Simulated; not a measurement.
## LiNbF6 (R-3): Cd_Li, q = 0

How does the lattice of LiNbF6 (R-3) respond to Cd_Li at charge 0, and which states lie at the filling edge? The model is a cell of 64 host atoms with 1 Li taken out and 1 Cd put in.

Calculated with an electronic-structure code; plane-wave PAW DFT, PBEsol; relaxation and single points of a defect supercell.

## (1) The starting structure

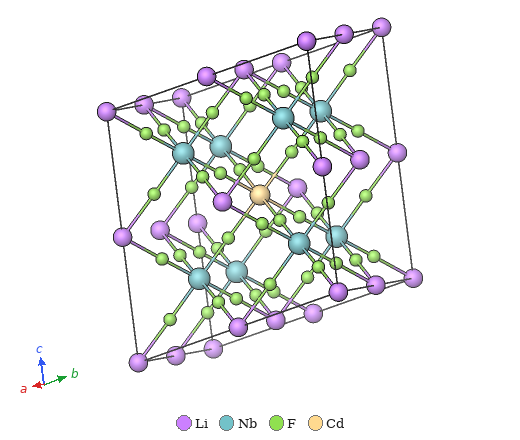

Start, viewed slightly off an axis; lithium purple, niobium teal, fluorine green, cadmium orange. Bonds to atoms that aren't drawn are left out. Some periodic images of atoms are drawn too.

The cell holds 64 atoms: 7 Li, 8 Nb, 48 F and 1 Cd. Cell: a = 11.121 Å, b = 11.121 Å, c = 11.121 Å, α = 60.0°, β = 60.0°, γ = 60.0°. It derives from LiNbF6 (space group R-3). Nearest the centre at fractional (0.250, 0.250, 0.750): Cd9 at 0.00 Å, F11 at 2.03 Å, F15 at 2.03 Å, F12 at 2.03 Å, F13 at 2.03 Å, F14 at 2.03 Å, F16 at 2.03 Å, Nb58 at 3.93 Å.

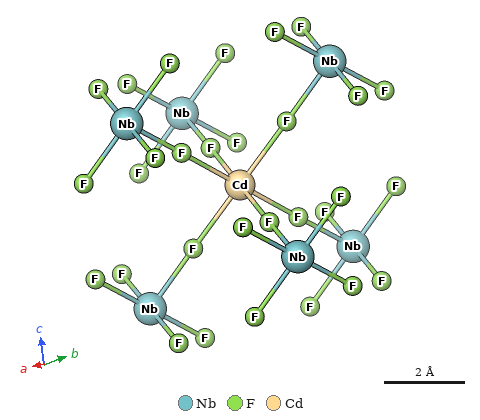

The atoms within 5 Å of the centre.

Coordinates:

```xyz
64
Lattice="5.5583 3.2091 9.0824 -5.5583 3.2091 9.0824 0.0000 -6.4182 9.0824" Properties=species:S:1:pos:R:3 pbc="T T T"
Li    0.0000    0.0000    6.8118
Nb    0.0000    0.0000    0.0000
F    -1.4406   -0.8177    7.9843
F     0.0121    1.6565    7.9843
F     1.4285   -0.8388    7.9843
F     1.4406    0.8177    5.6393
F    -0.0121   -1.6565    5.6393
F    -1.4285    0.8388    5.6393
Cd    0.0000   -3.2091   11.3530
Nb    0.0000   -3.2091    4.5412
F    -1.4406   -4.0268   12.5255
F     0.0121   -1.5526   12.5255
F     1.4285   -4.0478   12.5255
F     1.4406   -2.3914   10.1805
F    -0.0121   -4.8656   10.1805
F    -1.4285   -2.3703   10.1805
Li   -2.7791    1.6045   11.3530
Nb   -2.7791    1.6045    4.5412
F    -4.2198    0.7868   12.5255
F    -2.7670    3.2610   12.5255
F    -1.3507    0.7658   12.5255
F    -1.3385    2.4223   10.1805
F    -2.7913   -0.0519   10.1805
F    -4.2076    2.4433   10.1805
Li   -2.7791   -1.6045   15.8942
Nb   -2.7791   -1.6045    9.0824
F    -4.2198   -2.4223   17.0667
F    -2.7670    0.0519   17.0667
F    -1.3507   -2.4433   17.0667
F    -1.3385   -0.7868   14.7217
F    -2.7913   -3.2610   14.7217
F    -4.2076   -0.7658   14.7217
Li    2.7791    1.6045   11.3530
Nb    2.7791    1.6045    4.5412
F     1.3385    0.7868   12.5255
F     2.7913    3.2610   12.5255
F     4.2076    0.7658   12.5255
F     4.2198    2.4223   10.1805
F     2.7670   -0.0519   10.1805
F     1.3507    2.4433   10.1805
Li    2.7791   -1.6045   15.8942
Nb    2.7791   -1.6045    9.0824
F     1.3385   -2.4223   17.0667
F     2.7913    0.0519   17.0667
F     4.2076   -2.4433   17.0667
F     4.2198   -0.7868   14.7217
F     2.7670   -3.2610   14.7217
F     1.3507   -0.7658   14.7217
Li    0.0000    3.2091   15.8942
Nb    0.0000    3.2091    9.0824
F    -1.4406    2.3914   17.0667
F     0.0121    4.8656   17.0667
F     1.4285    2.3703   17.0667
F     1.4406    4.0268   14.7217
F    -0.0121    1.5526   14.7217
F    -1.4285    4.0478   14.7217
Li    0.0000    0.0000   20.4355
Nb    0.0000    0.0000   13.6236
F    -1.4406   -0.8177   21.6080
F     0.0121    1.6565   21.6080
F     1.4285   -0.8388   21.6080
F     1.4406    0.8177   19.2629
F    -0.0121   -1.6565   19.2629
F    -1.4285    0.8388   19.2629
```

The host's dielectric constants go in as inputs: 2.11 for the electrons alone, 6.37 with the ions, from a response run on this crystal (DFPT, PBEsol) at that run's own cell.

The cell's shortest repeat is 11.1 Å.

The total moment is held at 1 μB.

## (2) Relaxation, PBEsol

Random displacements of about 0.05 Å break the site symmetry at the start, so that the relaxation can reach a distorted minimum if there is one. Forces are taken at one point at (¼, ¼, ¼). The electron count is odd, so at least one spin is unpaired; this run locks the moment at 1 μB.

File q0_M1.relax/input.yaml:

```yaml
crystal:
  lattice:
    - [2.77914158, 1.60453816, 4.54121163]
    - [-2.77914158, 1.60453816, 4.54121163]
    - [0.0, -3.20907626, 4.54121165]
  atoms:
    - { symbol: Li, position: [0.5, 0.5, 0.5] }
    - { symbol: Nb, position: [0.0, 0.0, 0.0] }
    - { symbol: F, position: [0.2419393, 0.76031231, 0.7559414] }
    - { symbol: F, position: [0.76031231, 0.7559414, 0.2419393] }
    - { symbol: F, position: [0.7559414, 0.2419393, 0.76031231] }
    - { symbol: F, position: [0.7580607, 0.23968769, 0.2440586] }
    - { symbol: F, position: [0.23968769, 0.2440586, 0.7580607] }
    - { symbol: F, position: [0.2440586, 0.7580607, 0.23968769] }
  supercell: [2, 2, 2]
  defects: [{ substitution: { at: 8, symbol: Cd } }]
basis:
  ecutwfc: 420
  xc_grid: 2
hamiltonian:
  xc: pbesol
kpoints:
  mp_grid: { grid: [1, 1, 1], shift: [0.25, 0.25, 0.25] }
magnetization:
  spin_polarized: true
  initial_magnetization: 1
  spin_locking: { lock_magnetization: hard }
scf:
  occupations: { method: fixed }
  max_iter: 100
output:
  forces: true
  charged_corrections: { epsilon: 2.11, static_epsilon: 6.37 }
relax:
  f_tol: 0.02
  max_steps: 80
  random_displacement: { amplitude: 0.05, seed: 5400 }
checkpoint:
  write: "../q0_M1.relax.run"
  compress: false
  write_wavefunctions: true
  write_every: 100000
```

Started as:

```bash
$ dft run input.yaml --threads 4 --pin off --max-ram 7536MiB --backend cpu --events-out ev --progress --plain --runs-dir out
```

Numbers of over 12 decimals in the logs are rounded to 6 here.

The program printed:

```text
[... repeated set-up lines and file paths are left out, and long positions are rounded to six places ...]
Engine: dft, x86_64-unknown-linux-gnu
Pseudopotentials: kind: paw
Pseudopotential: Li, paw, valence charge 3, recommended cutoff 420 eV (normal), Li.paw
Pseudopotential: Nb, paw, valence charge 13, recommended cutoff 420 eV (normal), Nb.paw
Pseudopotential: F, paw, valence charge 7, recommended cutoff 420 eV (normal), F.paw
Pseudopotential: Cd, paw, valence charge 20, recommended cutoff 420 eV (normal), Cd.paw
Functional definition: PBEsol
  exchange = pbesol_x
  correlation = pbesol_c
Crystal: 64 atoms, lattice volume = 972.017 Å³
Basis set: ecut = 420 eV, 18907 PW (Γ), exchange–correlation on 150×150×150 points (8 copies of the dense FFT grid, shifted against one another)
Bands: 305, of which v1, the nominal top of the filled ones, is band 241 counted from 1 (240 counted from 0)
Symmetry: 1 space group operations
k-points: 1
Non-local potential: Li, projectors of the file, l = 0: 3, l = 1: 2, l = 2: 1
Non-local potential: Nb, projectors of the file, l = 0: 3, l = 1: 2, l = 2: 2, l = 3: 1
Non-local potential: F, projectors of the file, l = 0: 2, l = 1: 2, l = 2: 1
Non-local potential: Cd, projectors of the file, l = 0: 3, l = 1: 2, l = 2: 2, l = 3: 1
PAW form: soft (Blöchl's): semilocal exchange-correlation on the pseudo side does not see the compensation charge
PAW frozen core: Nb, regenerated for the run's functional, and the local potential with it (the file was generated under x = pbe(κ = 0.804, μ = 0.219515), c = pbe(β = 0.066725))
PAW frozen core: F, regenerated for the run's functional, and the local potential with it (the file was generated under x = pbe(κ = 0.804, μ = 0.219515), c = pbe(β = 0.066725))
PAW frozen core: Cd, regenerated for the run's functional, and the local potential with it (the file was generated under x = pbe(κ = 0.804, μ = 0.219515), c = pbe(β = 0.066725))
PAW one-centre angular grid: Li, 110 points (default); XC on 64 Gauss nodes
PAW one-centre angular grid: Nb, 590 points (default); XC on 64 Gauss nodes
PAW one-centre angular grid: F, 110 points (default); XC on 64 Gauss nodes
PAW one-centre angular grid: Cd, 590 points (default); XC on 64 Gauss nodes
Initial density: superposition of atomic densities (chi_scale 0.1, normalization cell, long waves kept (reshape's long-wave potential 0.89 eV rms))
Starting moments: Σ|m| = 1 μB on 64 of 64 sites
Initial wavefunctions: pseudopotential atomic-orbital guess
Functional: x = pbesol(κ = 0.804, μ = 0.123457), c = pbesol(β = 0.046)
SCF iter   1: F=—  HF=-84071.821504 eV  |F-HF|=—  |Δ(HF+E_count)|=         —  Δρ=3.96e-2 (↑3.96e-2 ↓3.80e-2)  dr2=7.50e1  dr2_m=1.31e-1  M=1.000 μB ∫|m|=1.063 μB  β_m=0.30  ethr=3.10e-3  ⟨swp⟩=4.0  Hψ=2234  notcnv=0  defer=94
preconditioner: auto → Resta (q_TF=auto, 2.426 Å⁻¹)  ε∞=3.6  [insulator: Δε(μ)=1.174 eV  Ē_g=14.664 eV  n_scr=258 (ndim 8)  ℏωp=23.6 eV  f_vac=0.214  ε∞_Penn≈3.6]
spin=Collinear: Resta preconditioning applied to the charge; magnetization (m = ρ↑ − ρ↓) channel mixes plain (no charge-response kernel on spin).
SCF iter   2: F=—  HF=-84056.540510 eV  |F-HF|=—  |Δ(HF+E_count)|=    1.53e1  Δρ=2.34e-2 (↑2.34e-2 ↓2.05e-2)  dr2=2.13e1  dr2_m=3.72e-1  M=1.000 μB ∫|m|=1.083 μB  β_m=0.42  ethr=3.10e-3  ⟨swp⟩=3.0  Hψ=1148  notcnv=0  defer=120
SCF iter   3: F=—  HF=-84052.564424 eV  |F-HF|=—  |Δ(HF+E_count)|=    3.98e0  Δρ=1.69e-2 (↑1.69e-2 ↓9.03e-3)  dr2=9.73e0  dr2_m=4.24e-1  M=1.000 μB ∫|m|=1.114 μB  β_m=0.41  ethr=3.10e-3  ⟨swp⟩=2.0  Hψ=1154  notcnv=0  defer=109
SCF iter   4: F=—  HF=-84051.604666 eV  |F-HF|=—  |Δ(HF+E_count)|=   9.60e-1  Δρ=1.44e-2 (↑1.44e-2 ↓5.54e-3)  dr2=6.05e0  dr2_m=3.70e-1  M=1.000 μB ∫|m|=1.153 μB  β_m=0.45  ethr=2.02e-3  ⟨swp⟩=2.0  Hψ=944  notcnv=0  defer=119
SCF iter   5: F=—  HF=-84051.179281 eV  |F-HF|=—  |Δ(HF+E_count)|=   4.25e-1  Δρ=1.19e-2 (↑1.19e-2 ↓4.04e-3)  dr2=3.87e0  dr2_m=2.70e-1  M=1.000 μB ∫|m|=1.175 μB  β_m=0.51  ethr=1.26e-3  ⟨swp⟩=2.0  Hψ=562  notcnv=0  defer=112
SCF iter   6: F=—  HF=-84051.079546 eV  |F-HF|=—  |Δ(HF+E_count)|=   9.97e-2  Δρ=1.29e-2 (↑1.29e-2 ↓2.97e-3)  dr2=4.56e0  dr2_m=3.35e-1  M=1.000 μB ∫|m|=1.181 μB  β_m=0.45  ethr=8.05e-4  ⟨swp⟩=2.5  Hψ=875  notcnv=0  defer=115
SCF iter   7: F=—  HF=-84051.278059 eV  |F-HF|=—  |Δ(HF+E_count)|=   1.99e-1  Δρ=1.32e-2 (↑1.32e-2 ↓1.46e-3)  dr2=4.36e0  dr2_m=3.59e-1  M=1.000 μB ∫|m|=1.203 μB  β_m=0.57  ethr=8.05e-4  ⟨swp⟩=3.5  Hψ=1462  notcnv=0  defer=121
SCF iter   8: F=—  HF=-84050.920335 eV  |F-HF|=—  |Δ(HF+E_count)|=   3.58e-1  Δρ=1.19e-2 (↑1.19e-2 ↓1.35e-3)  dr2=3.45e0  dr2_m=3.13e-1  M=1.000 μB ∫|m|=1.189 μB  β_m=0.56  ethr=8.05e-4  ⟨swp⟩=2.0  Hψ=1048  notcnv=0  defer=109
SCF iter   9: F=—  HF=-84050.916434 eV  |F-HF|=—  |Δ(HF+E_count)|=   3.90e-3  Δρ=1.13e-2 (↑1.13e-2 ↓1.30e-3)  dr2=3.28e0  dr2_m=2.82e-1  M=1.000 μB ∫|m|=1.176 μB  β_m=0.50  ethr=7.17e-4  ⟨swp⟩=1.0  Hψ=515  notcnv=0  defer=106
SCF iter  10: F=—  HF=-84050.892449 eV  |F-HF|=—  |Δ(HF+E_count)|=   2.40e-2  Δρ=8.82e-3 (↑8.82e-3 ↓1.02e-3)  dr2=1.97e0  dr2_m=1.69e-1  M=1.000 μB ∫|m|=1.157 μB  β_m=0.46  ethr=6.82e-4  ⟨swp⟩=1.5  Hψ=516  notcnv=0  defer=108
SCF iter  11: F=—  HF=-84050.907937 eV  |F-HF|=—  |Δ(HF+E_count)|=   1.55e-2  Δρ=1.00e-2 (↑1.00e-2 ↓6.56e-4)  dr2=2.57e0  dr2_m=2.20e-1  M=1.000 μB ∫|m|=1.177 μB  β_m=0.51  ethr=4.10e-4  ⟨swp⟩=1.5  Hψ=595  notcnv=0  defer=102
SCF iter  12: F=—  HF=-84050.871118 eV  |F-HF|=—  |Δ(HF+E_count)|=   3.68e-2  Δρ=7.48e-3 (↑7.48e-3 ↓6.78e-4)  dr2=1.39e0  dr2_m=1.24e-1  M=1.000 μB ∫|m|=1.143 μB  β_m=0.50  ethr=4.10e-4  ⟨swp⟩=1.0  Hψ=516  notcnv=0  defer=95
SCF iter  13: F=—  HF=-84050.867452 eV  |F-HF|=—  |Δ(HF+E_count)|=   3.67e-3  Δρ=5.30e-3 (↑5.30e-3 ↓4.09e-4)  dr2=6.37e-1  dr2_m=6.13e-2  M=1.000 μB ∫|m|=1.114 μB  β_m=0.38  ethr=2.88e-4  ⟨swp⟩=1.0  Hψ=577  notcnv=0  defer=107
SCF iter  14: F=—  HF=-84050.863243 eV  |F-HF|=—  |Δ(HF+E_count)|=   4.21e-3  Δρ=4.77e-3 (↑4.77e-3 ↓4.30e-4)  dr2=5.74e-1  dr2_m=4.96e-2  M=1.000 μB ∫|m|=1.105 μB  β_m=0.50  ethr=1.32e-4  ⟨swp⟩=1.0  Hψ=519  notcnv=0  defer=94
SCF iter  15: F=—  HF=-84050.871221 eV  |F-HF|=—  |Δ(HF+E_count)|=   7.98e-3  Δρ=6.25e-3 (↑6.25e-3 ↓2.84e-4)  dr2=8.59e-1  dr2_m=8.62e-2  M=1.000 μB ∫|m|=1.111 μB  β_m=0.33  ethr=1.19e-4  ⟨swp⟩=1.5  Hψ=520  notcnv=0  defer=99
SCF iter  16: F=—  HF=-84050.866373 eV  |F-HF|=—  |Δ(HF+E_count)|=   4.85e-3  Δρ=5.66e-3 (↑5.66e-3 ↓3.18e-4)  dr2=7.19e-1  dr2_m=7.03e-2  M=1.000 μB ∫|m|=1.110 μB  β_m=0.24  ethr=1.19e-4  ⟨swp⟩=1.0  Hψ=586  notcnv=0  defer=94
[...]
SCF 1 converged in 40 iterations: F = -84050.854434 eV  dr2 = 1.64e-7
  greatest PAW one-centre occupation: 1.001 electrons in one spin orbital (limit 2), on the Cd atom at site 8 (counted from 0), in its partial waves of l = 1
relax step   1: F+E_penalty+E_count = -84050.85443388 eV  Δ(F+E_penalty+E_count) = +0.000e0 eV  max|allowed force component| = 4.088e0 eV/Å  Δτ_max = 0.0000 Å  (40 SCF iters, dr2 threshold 1.00e-5 eV, accepted)
[... the SCF cycles and remarks between the steps are left out from here to the last step ...]
relax step   2: F+E_penalty+E_count = -84052.58978540 eV  Δ(F+E_penalty+E_count) = -1.735e0 eV  max|allowed force component| = 1.386e0 eV/Å  Δτ_max = 0.1183 Å  (24 SCF iters, dr2 threshold 1.00e-4 eV, accepted)
relax step   3: F+E_penalty+E_count = -84052.87493715 eV  Δ(F+E_penalty+E_count) = -2.852e-1 eV  max|allowed force component| = 1.426e-1 eV/Å  Δτ_max = 0.0890 Å  (20 SCF iters, dr2 threshold 1.00e-4 eV, accepted)
relax step   4: F+E_penalty+E_count = -84052.89654769 eV  Δ(F+E_penalty+E_count) = -2.161e-2 eV  max|allowed force component| = 1.452e-1 eV/Å  Δτ_max = 0.0889 Å  (18 SCF iters, dr2 threshold 1.27e-6 eV, accepted)
relax step   5: F+E_penalty+E_count = -84052.99027410 eV  Δ(F+E_penalty+E_count) = -9.373e-2 eV  max|allowed force component| = 1.688e-1 eV/Å  Δτ_max = 0.1434 Å  (26 SCF iters, dr2 threshold 1.32e-6 eV, accepted)
relax step   6: F+E_penalty+E_count = -84053.08304901 eV  Δ(F+E_penalty+E_count) = -9.277e-2 eV  max|allowed force component| = 2.762e-1 eV/Å  Δτ_max = 0.1949 Å  (25 SCF iters, dr2 threshold 2.85e-5 eV, accepted)
relax step   7: F+E_penalty+E_count = -84053.12351702 eV  Δ(F+E_penalty+E_count) = -4.047e-2 eV  max|allowed force component| = 7.527e-2 eV/Å  Δτ_max = 0.0857 Å  (21 SCF iters, dr2 threshold 7.63e-5 eV, accepted)
relax step   8: F+E_penalty+E_count = -84053.12673326 eV  Δ(F+E_penalty+E_count) = -3.216e-3 eV  max|allowed force component| = 1.769e-2 eV/Å  Δτ_max = 0.0168 Å  (20 SCF iters, dr2 threshold 4.21e-7 eV, accepted)
iter 1 solved again at ethr=1.00e-12 eV; its pass at ethr=3.10e-3 eV (dr2=4.36e-9 eV) is discarded
SCF iter   1: F=—  HF=-84053.126733 eV  |F-HF|=—  |Δ(HF+E_count)|=         —  Δρ=4.18e-7 (↑4.18e-7 ↓2.29e-7)  dr2=4.22e-9  dr2_m=3.16e-10  M=1.000 μB ∫|m|=1.070 μB  β_m=0.30  ethr=1.00e-12  ⟨swp⟩=2.0  Hψ=1919  notcnv=0  defer=80
iter 2 did not close the SCF: its close was put off for a magnetic moment that had not settled (scf_convergence_deferred on its scf_iter line)
SCF iter   2: F=-84053.126733 eV  HF=-84053.126733 eV  |F-HF|=4.55e-8  |Δ(HF+E_count)|=   1.73e-9  Δρ=1.45e-6 (↑1.45e-6 ↓1.72e-7)  dr2=5.58e-8  dr2_m=4.59e-9  M=1.000 μB ∫|m|=1.070 μB  β_m=0.20  ethr=1.00e-12  ⟨swp⟩=2.0  Hψ=881  notcnv=0  recentre
iter 3 did not close the SCF: its close was put off for a magnetic moment that had not settled (scf_convergence_deferred on its scf_iter line)
SCF iter   3: F=-84053.126733 eV  HF=-84053.126733 eV  |F-HF|=3.38e-8  |Δ(HF+E_count)|=  5.09e-10  Δρ=1.27e-6 (↑1.27e-6 ↓1.77e-7)  dr2=4.24e-8  dr2_m=3.49e-9  M=1.000 μB ∫|m|=1.070 μB  β_m=0.14  ethr=1.00e-12  ⟨swp⟩=1.0  Hψ=1170  notcnv=0
iter 4 did not close the SCF: its close was put off for a magnetic moment that had not settled (scf_convergence_deferred on its scf_iter line)
SCF iter   4: F=-84053.126733 eV  HF=-84053.126733 eV  |F-HF|=4.89e-9  |Δ(HF+E_count)|=  5.82e-11  Δρ=5.87e-7 (↑5.87e-7 ↓1.62e-7)  dr2=8.64e-9  dr2_m=7.34e-10  M=1.000 μB ∫|m|=1.070 μB  β_m=0.11  ethr=1.00e-12  ⟨swp⟩=1.0  Hψ=1148  notcnv=0
SCF iter   5: F=-84053.126733 eV  HF=-84053.126733 eV  |F-HF|=1.82e-9  |Δ(HF+E_count)|=   1.72e-9  Δρ=3.13e-7 (↑3.13e-7 ↓5.97e-8)  dr2=2.39e-9  dr2_m=2.01e-10  M=1.000 μB ∫|m|=1.070 μB  ethr=1.00e-12  ⟨swp⟩=1.0  Hψ=1172  notcnv=0
SCF 9 converged in 5 iterations: F = -84053.126733 eV  dr2 = 2.39e-9
relax step   9: F+E_penalty+E_count = -84053.12673326 eV  Δ(F+E_penalty+E_count) = -5.966e-10 eV  max|allowed force component| = 1.768e-2 eV/Å  Δτ_max = 0.0000 Å  (5 SCF iters, accepted)
NSCF: frozen V_eff on 1 k-points
the band table was solved once a step of the walk had ended and its energy, with any forces and stress, was formed, with the checks that follow a solve (2384 applications of the Hamiltonian). They found nothing against the state; [...]
SCF converged after 5 iterations
Magnetization: 1.0000 μB (241.0000 up, 240.0000 down)
Absolute magnetization: 1.0758 μB (∫|ρ↑−ρ↓|, with the PAW one-centre terms)
Spin contamination: 0.0012 ħ² per cell (⟨S²⟩ above its minimum at these occupations)
Per-site moments (μB) at R_I (Å): [(-8.791326614561351e-6, 0.836500), (0.077197, 0.780514), (0.000746615, 0.786283), [... 61 left out ...]
Free energy (F): -84053.126733 eV
Harris-Foulkes:  -84053.126733 eV  (|F-HF|=1.82e-9)
Internal energy: -84053.126733 eV  (E = F + TS)
E sigma→0 (E₀):  -84053.126733 eV
Fermi energy:    4.751403 (↑ 4.751403, ↓ -0.672565) eV
--- Per-component energies (eV) ---
  E_band       = -6085.341419
  E_kinetic    = 13664.835121
  E_local      = -52609.811047  (includes V_loc(G=0)·N_el)
  E_nonlocal   = 4268.862351
  E_hartree    = 20036.882026
  E_xc         = -5395.688289
  E_vxc        = -6850.509194  (∫ρ·V_xc dr)
  E_paw        = -37572.880528  (= ΣΔE_a)
  E_vpaw       = -4632.580894  (= ΣTr[D̂ρ^β])
  E_aug_tail   = 0.097858  (compensation charges beyond the density's cutoff)
  E_ewald      = -26449.313103
  E_core_change = 3.888878  (= ΣΔE_core)
  E_smearing   = -0.000000  (= −TS)
  E_closure    = 0.000000  (closes the sum)
  Σ components = -84053.126733   (vs F -84053.126733, Δ=0.00e0)
--- Forces (eV/Å), atoms counted from 1 ---
  atom   1  Li    -0.00273491    -0.00148885    -0.00258409
  atom   2  Nb     0.00071884     0.01714463     0.00821693
  [... 6 atoms left out ...]
  atom   9  Cd    -0.00199675    -0.00319829     0.00070960
  [... 1 atom left out ...]
  atom  11  F      0.00639425     0.00469096    -0.00626835
  atom  12  F     -0.00573917    -0.00662161    -0.01292645
  atom  13  F      0.00115851    -0.00524386     0.00795773
  atom  14  F     -0.01102124    -0.00467065     0.00656507
  atom  15  F      0.00472370     0.00632456     0.01477402
  atom  16  F     -0.00440416     0.00657382    -0.00620201
  [... 1 atom left out ...]
  atom  18  Nb     0.01722093    -0.00654940     0.00321322
  [... 15 atoms left out ...]
  atom  34  Nb     0.00247956     0.01495817    -0.01198151
  [... 23 atoms left out ...]
  atom  58  Nb    -0.00546519    -0.01459531    -0.01227116
  [... 6 atoms left out ...]
  max |Σ_I F_I| component: 7.33e-6 eV/Å
--- Band table (eV) ---
  k-point 0 ↑: bands = ["-98.4081", "-59.5622", "-59.5565", "-59.5515", [... 297 left out ...] "12.2732", "12.7194", "12.8027", "12.9397"]
  k-point 0 ↓: bands = ["-98.4079", "-59.5621", "-59.5559", "-59.5514", [... 297 left out ...] "12.2800", "12.7233", "12.8112", "12.9482"]
--- Relaxed structure (9 steps of the walk, 9 accepted, 0 SCFs on fresh bases) ---
  F+E_penalty+E_count = -84053.12673326 eV   max|allowed force component| = 1.768e-2 eV/Å
  atoms:
    - { symbol: Li, position: [0.249520, 0.249884, 0.250853] }
    - { symbol: Nb, position: [-0.009783, -0.007353, 0.008300] }
    [... 6 atoms left out ...]
    - { symbol: Cd, position: [0.249221, 0.249776, 0.750610] }
    [... 1 atom left out ...]
    - { symbol: F, position: [0.090026, 0.411429, 0.861516] }
    - { symbol: F, position: [0.409850, 0.361610, 0.641414] }
    - { symbol: F, position: [0.340933, 0.112374, 0.931467] }
    - { symbol: F, position: [0.409085, 0.087810, 0.640401] }
    - { symbol: F, position: [0.087755, 0.138860, 0.860166] }
    - { symbol: F, position: [0.157397, 0.387636, 0.569912] }
    [... 1 atom left out ...]
    - { symbol: Nb, position: [-0.009603, 0.508863, 0.008369] }
    [... 15 atoms left out ...]
    - { symbol: Nb, position: [0.505600, -0.006781, 0.008215] }
    [... 23 atoms left out ...]
    - { symbol: Nb, position: [0.507580, 0.507637, 0.493255] }
    [... 6 atoms left out ...]
```

Wall time 5.1 min (4 threads of Intel Xeon 6975P-C (Granite Rapids), shared host); peak memory 3.4 GiB.

[end of part 1 of 2]

[Logs are printed without paths, hosts, clocks, repeated set-up lines and the standing remarks that a program may print on its own settings, such as how far it seeks lower states.]

[Hosts, paths, dates, database ids (printed as entryN), source tags and the programs' standing remarks are cut or masked in the printed files.]

[A defect's name tells the site on which it was built; relaxed atoms can leave that site.]

[For some hosts the program warned that the k-mesh of the response run may be too coarse for force constants and the static dielectric constant; such warnings are not shown here.]
